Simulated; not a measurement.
**SnO2 (P4_2/mnm):Lu_Sn, thermodynamic levels from a 72-atom cell**

Charge states of Lu_Sn in SnO2 (P4_2/mnm), set against the band edges. Model: a cell of 72 host atoms with 1 Sn taken out and 1 Lu put in.

Method: place-levels on r2SCAN runs: charge-transition levels and formation energies with image-charge correction and potential alignment at the atomic sites; PAW set soft_1.

Experimental background.

For SnO2, rutile (undoped SnO2, literature value), “Effect of Cu F Co-doping on the Properties of AgSnO2 Contact” (2019, pmc:6679235) quotes earlier work: band gap (band gap of intrinsic SnO2, quoted experimental value) 3.6 eV [Literature value cited in passing in the theory part; measurement method, temperature and …].

### Step 1. The structure

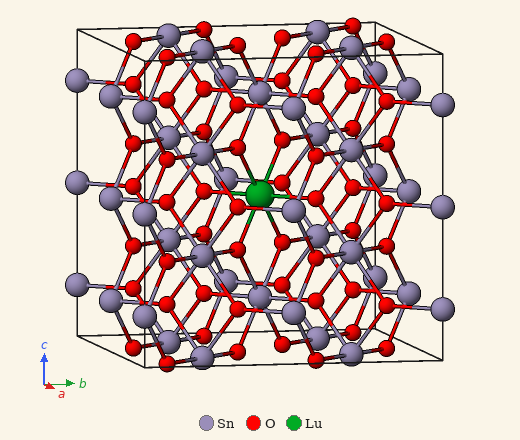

The starting structure, seen slightly off an axis (tin purple, oxygen red, lutetium green). Some periodic images of atoms are drawn too.

The cell holds 72 atoms: 23 Sn, 48 O and 1 Lu. Cell: a = 9.516 Å, b = 9.516 Å, c = 9.602 Å, α = 90.0°, β = 90.0°, γ = 90.0°. It derives from SnO2 (space group P4_2/mnm). Nearest the centre at fractional (0.500, 0.500, 0.667): Lu68 at 0.00 Å, O71 at 2.06 Å, O18 at 2.06 Å, O28 at 2.07 Å, O45 at 2.07 Å, O34 at 2.07 Å, O51 at 2.07 Å, Sn62 at 3.20 Å.

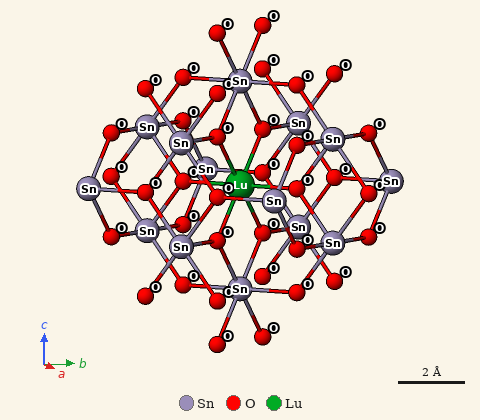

The atoms within 5 Å of the centre.

Screening for the image-charge correction: ε∞ = (4.60, 4.60, 4.91), ε0 = (13.48, 13.48, 10.42), from a response run on this crystal (DFPT, PBEsol) at that run's own cell.

The cell's shortest repeat is 9.5 Å.

### Step 2. What was run first

A transition level is the Fermi level at which two charge states cost the same, so each charge needs its own total energy, at its own relaxed structure.

Each atom starts 0.05 Å or so off its site in a random direction: a symmetric start keeps its symmetry, and would miss off-centre moves and Jahn–Teller distortions. Forces are taken at one point at (¼, ¼, ¼). The cell holds 1 electron more than the neutral one, with a uniform background that keeps it neutral on the whole.

The sampling was tested on the host first: at the k-points planned (1x1x1 shifted 0.25 0.25 0.25) its energy lies 0.000 eV an atom from the dense-mesh value, under the bound of 0.02 eV set for this test; that bounds the host's error, not the defect's.

One of the inputs; charge, spin and start change from state to state.

Contents of qm1.relax/input.yaml:

```yaml
crystal:
  lattice:
    - [9.51550307, 0.0, 0.0]
    - [0.0, 9.51550307, 0.0]
    - [0.0, 0.0, 9.60204439]
  atoms:
    - { symbol: Sn, position: [0.25, 0.25, 0.16666667] }
    - { symbol: Sn, position: [0.0, 0.0, 0.0] }
[... 4 atom lines left out ...]
    - { symbol: Sn, position: [0.25, 0.25, 0.5] }
[... 5 atom lines left out ...]
    - { symbol: Sn, position: [0.25, 0.25, 0.83333333] }
[... 4 atom lines left out ...]
    - { symbol: O, position: [0.34702862, 0.34702862, 0.66666667] }
[... 6 atom lines left out ...]
    - { symbol: Sn, position: [0.25, 0.75, 0.5] }
[... 2 atom lines left out ...]
    - { symbol: O, position: [0.40297138, 0.59702862, 0.5] }
[... 2 atom lines left out ...]
    - { symbol: Sn, position: [0.25, 0.75, 0.83333333] }
[... 2 atom lines left out ...]
    - { symbol: O, position: [0.40297138, 0.59702862, 0.83333333] }
    - { symbol: O, position: [0.15297138, 0.65297138, 0.66666667] }
    - { symbol: O, position: [0.34702862, 0.84702862, 0.66666667] }
[... 6 atom lines left out ...]
    - { symbol: Sn, position: [0.75, 0.25, 0.5] }
[... 1 atom line left out ...]
    - { symbol: O, position: [0.59702862, 0.40297138, 0.5] }
[... 3 atom lines left out ...]
    - { symbol: Sn, position: [0.75, 0.25, 0.83333333] }
[... 1 atom line left out ...]
    - { symbol: O, position: [0.59702862, 0.40297138, 0.83333333] }
[... 1 atom line left out ...]
    - { symbol: O, position: [0.65297138, 0.15297138, 0.66666667] }
    - { symbol: O, position: [0.84702862, 0.34702862, 0.66666667] }
[... 1 atom line left out ...]
    - { symbol: Sn, position: [0.5, 0.5, 0.0] }
[... 4 atom lines left out ...]
    - { symbol: Sn, position: [0.75, 0.75, 0.5] }
    - { symbol: Sn, position: [0.5, 0.5, 0.33333333] }
[... 5 atom lines left out ...]
    - { symbol: Lu, position: [0.5, 0.5, 0.66666667] }
[... 2 atom lines left out ...]
    - { symbol: O, position: [0.65297138, 0.65297138, 0.66666667] }
    - { symbol: O, position: [0.84702862, 0.84702862, 0.66666667] }
  host:
    repeats: [2, 2, 3]
    atoms:
      - { symbol: Sn, position: [0.5, 0.5, 0.5] }
      - { symbol: Sn, position: [0.0, 0.0, 0.0] }
      - { symbol: O, position: [0.19405723, 0.80594277, 0.5] }
      - { symbol: O, position: [0.80594277, 0.19405723, 0.5] }
      - { symbol: O, position: [0.30594277, 0.30594277, 0.0] }
      - { symbol: O, position: [0.69405723, 0.69405723, 0.0] }
total_charge: -1
basis:
  ecutwfc: 500
  xc_grid: 2
hamiltonian:
  xc: r2scan
  pseudopotentials: { kind: paw, paw: { folder: soft_1 } }
kpoints:
  mp_grid: { grid: [1, 1, 1], shift: [0.25, 0.25, 0.25] }
scf:
  occupations: { method: fixed }
  max_iter: 100
output:
  forces: true
  charged_corrections:
    epsilon: [4.6, 4.6, 4.91]
    static_epsilon: [13.48, 13.48, 10.42]
    defect_position: [0.5, 0.5, 0.666667]
relax:
  f_tol: 0.02
  max_steps: 80
  random_displacement: { amplitude: 0.05, seed: 6498 }
checkpoint:
  write: "../qm1.relax.run"
  compress: false
  write_wavefunctions: true
  write_every: 100000
```

On the command line:

```bash
dft run input.yaml --threads 4 --pin off --max-ram 15073MiB --backend cpu --events-out ev --progress --plain --runs-dir out
```

Defect states can disperse in a cell of this size, so the energy is taken again at a 2×2×2 shifted mesh, on the relaxed structure.

The run of this state that the levels use, under r2SCAN:

Contents of qm1.point/input.yaml:

```yaml
crystal:
  checkpoint: "../qm1.relax.run"
  host: checkpoint
total_charge: -1
basis:
  ecutwfc: 500
  xc_grid: 2
hamiltonian:
  xc: r2scan
  pseudopotentials: { kind: paw, paw: { folder: soft_1 } }
kpoints:
  mp_grid: { grid: [2, 2, 2], shift: [0.5, 0.5, 0.5] }
scf:
  occupations: { method: fermi_dirac, width: 0.01 }
  max_iter: 100
output:
  forces: true
  eigenvalues: true
  charged_corrections:
    epsilon: [4.6, 4.6, 4.91]
    static_epsilon: [13.48, 13.48, 10.42]
    defect_position: [0.5, 0.5, 0.666667]
  eigenstates: { localisation: true }
  populations: true
  band_densities: [{ bands: [v1, v1] }, { bands: [c1, c1] }]
  write_density: true
  write_potential: true
  volumetric_format: npy
  elf: true
checkpoint:
  read: "../qm1.relax.run"
  write: "../qm1.point.run"
  compress: false
  write_wavefunctions: false
  write_every: 100000
```

Relaxations under r2SCAN at one point at (¼, ¼, ¼); times on 4 threads of Arm Neoverse V2, shared host:

```
charge  moment (μB)  occupations    outcome  steps  largest displacement against the far atoms (Å)     time
    −1            0        fixed  converged      5                                            0.11  3.1 min
     0            1        fixed  converged      5                                            0.12  9.2 min
    +1            0        fixed  converged      5                                            0.12  5.1 min
    +1            2        fixed  converged      6                                            0.11   19 min
```

Single points under r2SCAN at a 2×2×2 shifted mesh; times on 4 threads of Arm Neoverse V2, shared host:

```
charge  moment (μB)  occupations    outcome     time
    −1            0  fermi-dirac  converged  2.9 min
     0            1  fermi-dirac  converged    8 min
    +1            0  fermi-dirac  converged  3.5 min
    +1            2  fermi-dirac  converged   10 min
```

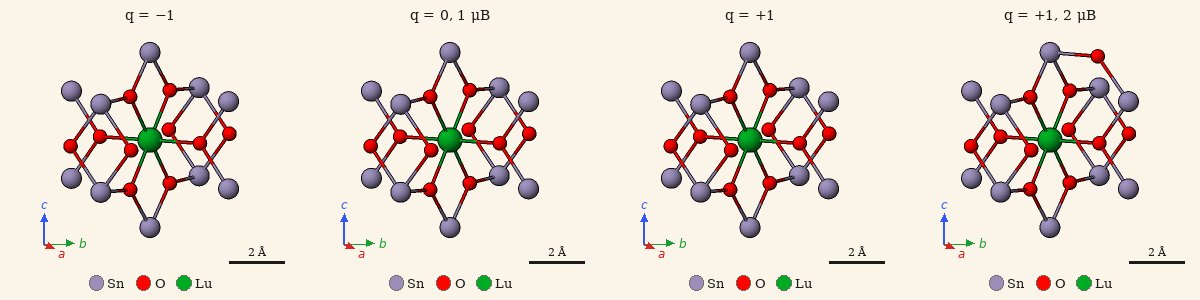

The structures near the centre after relaxation with r2SCAN, by charge.

Distances (Å) from Lu68 to the nearest atoms after relaxation with r2SCAN:

```
charge  moment (μB)      1.      2.      3.      4.      5.      6.
    −1            0  O 2.15  O 2.15  O 2.18  O 2.18  O 2.18  O 2.18
     0            1  O 2.15  O 2.15  O 2.18  O 2.18  O 2.18  O 2.18
    +1            0  O 2.15  O 2.15  O 2.18  O 2.18  O 2.18  O 2.18
    +1            2  O 2.14  O 2.14  O 2.17  O 2.17  O 2.17  O 2.17
```

### Step 3. Placing the levels, r2SCAN

A charged cell interacts with its images and the background, and its potential has another zero than the host's. place-levels removes the first by a point-charge model, screened by the static dielectric constant since the ions have relaxed around the charge, and the second by comparing potentials at atoms far from the defect.

The host is a run of the defect-free crystal in the same cutoffs, grids and k-points, so that basis and sampling errors cancel in part in the differences. The host is run in a cell of 6 atoms on a matching mesh. Its band edges are searched through the zone by a band path, so the gap is smaller than, or equal to, that on the mesh. Chemical potentials are energies per atom of Sn (alpha-Sn (diamond)) and Lu (hcp), run with the same functional and cutoff.

Contents of levels.point.yaml:

```yaml
host:
  run: host.point.run
states: [qm1.point.run, q0_M1.point.run, qp1.point.run, qp1_M2.point.run]
geometry_from:
  qm1.point.run: qm1.relax.run
  q0_M1.point.run: q0_M1.relax.run
  qp1.point.run: qp1.relax.run
  qp1_M2.point.run: qp1_M2.relax.run
  host.point.run: host.relax.run
chemical_potentials:
  Sn:
    energy: -6038.703821
    dataset: <sha256 of the dataset>
  Lu:
    energy: -14744.268682
    dataset: "<sha256 of the dataset>"
epsilon: [4.6, 4.6, 4.91]
static_epsilon: [13.48, 13.48, 10.42]
vertical:
  - { from: qm1.point.run, to: qm1.point_neutral.run }
  - { from: qp1.point.run, to: qp1.point_neutral.run }
  - { from: qp1_M2.point.run, to: qp1_M2.point_neutral.run }
```

On the command line:

```bash
dft place-levels levels.point.yaml -- --threads 4 --pin off --max-ram 15073MiB
```

Numbers of over 12 decimals in the logs are rounded to 6 here.

The program printed:

```text
[... repeated set-up lines and file paths are left out, and long positions are rounded to six places ...]
(+1/0) 0.000 eV above the valence edge (-0.233 eV without the band-filling correction), 1.795 eV under the conduction edge
(0/-1) 0.048 eV above the valence edge, 1.747 eV under the conduction edge
formation energy of charge +1: -2.428 eV with the Fermi level at the valence edge
formation energy of charge 0: -2.428 eV with the Fermi level at the valence edge
formation energy of charge -1: -2.380 eV with the Fermi level at the valence edge
vertical -1 to 0: no energy, since no alignment is typed
  the change from vertical[0].from (qm1.point.run) to vertical[0].to (qm1.point_neutral.run): by its potential at epsilon [4.6, 4.6, 4.91] it stands at 0.499 0.500 0.666, with an rms radius of about 5.5 Å (2.9 3.0 3.5 Å across the planes of the cell's [...]
vertical +1 to 0: no energy, since no alignment is typed
  the change from vertical[1].from (qp1.point.run) to vertical[1].to (qp1.point_neutral.run): by its potential at epsilon [4.6, 4.6, 4.91] it is spread over the cell along a vector, with an rms radius of about 7.0 Å (3.7 3.7 4.6 Å across the planes of the [...]
vertical +1 to 0: no energy, since no alignment is typed
  the change from vertical[2].from (qp1_M2.point.run) to vertical[2].to (qp1_M2.point_neutral.run): by its potential at epsilon [4.6, 4.6, 4.91] it stands at 0.500 0.499 0.666, with an rms radius of about 4.3 Å (2.4 2.4 2.7 Å across the planes of the cell's [...]
  edges by r2scan, gap 1.795 eV; the host is sampled to repeats of 26.91 Å
  the defect's cells are sampled to repeats of 26.91 Å, like sampling
  charge +1: -180947.5100 eV with its correction of +0.121 eV, at epsilon [13.48, 13.48, 10.42], aligned at sites: -0.0512 eV, mean over 37 atomic sites at or beyond 4.76 Å from the defect at [0.5000, 0.5000, 0.6667], with -0.008547 for the charge's moments [...]
  charge 0: +0.000 eV for its dipole among its images, +0.000 omitted
  charge -1: -180929.8278 eV with its correction of +0.058 eV, at epsilon [13.48, 13.48, 10.42], aligned at sites: +0.1142 eV, mean over 37 atomic sites at or beyond 4.76 Å from the defect at [0.5000, 0.5000, 0.6667], with -0.017069 for the charge's moments [...]
  charge +1: states[3] (qp1_M2.point.run) stands 0.127 eV higher, with a moment of 2.00 μB against 0.00
  states[3] (qp1_M2.point.run): levels filled in part (TS 0.007 eV): its energy is of no whole electron's
  of states[2] (qp1.point.run): it parts from the run at its places by a charge that spreads by about 4.6 Å along one vector (1.7 Å or more is wide), by its potential at epsilon [4.6, 4.6, 4.91], taken for that of held ions (one typed too small widens it), [...]
  of states[1] (q0_M1.point.run): stability_check_not_made
  of states[0] (qm1.point.run): it parts from the run at its places by a charge that spreads by about 3.5 Å along one vector (1.7 Å or more is wide), by its potential at epsilon [4.6, 4.6, 4.91], taken for that of held ions (one typed too small widens it), [...]
  of states[3] (qp1_M2.point.run): it parts from the run at its places by a charge that spreads by about 2.7 Å along one vector (1.7 Å or more is wide), by its potential at epsilon [4.6, 4.6, 4.91], taken for that of held ions (one typed too small widens it), [...]
  of vertical[0].from (qm1.point.run): it parts from the run at its places by a charge that spreads by about 3.5 Å along one vector (1.7 Å or more is wide), by its potential at epsilon [4.6, 4.6, 4.91], taken for that of held ions (one typed too small widens [...]
  of vertical[0].to (qm1.point_neutral.run): stability_check_not_made
  of vertical[1].from (qp1.point.run): it parts from the run at its places by a charge that spreads by about 4.6 Å along one vector (1.7 Å or more is wide), by its potential at epsilon [4.6, 4.6, 4.91], taken for that of held ions (one typed too small widens [...]
  of vertical[1].to (qp1.point_neutral.run): stability_check_not_made
  vertical[2].from (qp1_M2.point.run): levels filled in part (TS 0.007 eV): its energy is of no whole electron's
  of vertical[2].from (qp1_M2.point.run): its moments are held at its close (magnetization.spin_locking), by a field of 0.040 eV a Bohr magneton, and its energy and levels are of the state that this holds: a run that lets them go can end lower; [...]
  vertical[2].to (qp1_M2.point_neutral.run): levels filled in part (TS 0.003 eV): its energy is of no whole electron's
  of vertical[2].to (qp1_M2.point_neutral.run): stability_check_not_made
```

The job ended after 0.41 s (4 threads of Arm Neoverse V2, shared host).

(Continued in part 2 of 2.)

[Logs are printed without paths, hosts, clocks, repeated set-up lines and the standing remarks that a program may print on its own settings, such as how far it seeks lower states.]

[Hosts, paths, dates, database ids (printed as entryN), source tags and the programs' standing remarks are cut or masked in the printed files.]

[Where a table of states has a column of steps, it counts the stored structures, which are thinned; the runs took as many ionic steps or more.]

[A defect's name tells the site on which it was built; relaxed atoms can leave that site.]

[For some hosts the program warned that the k-mesh of the response run may be too coarse for force constants and the static dielectric constant; such warnings are not shown here.]
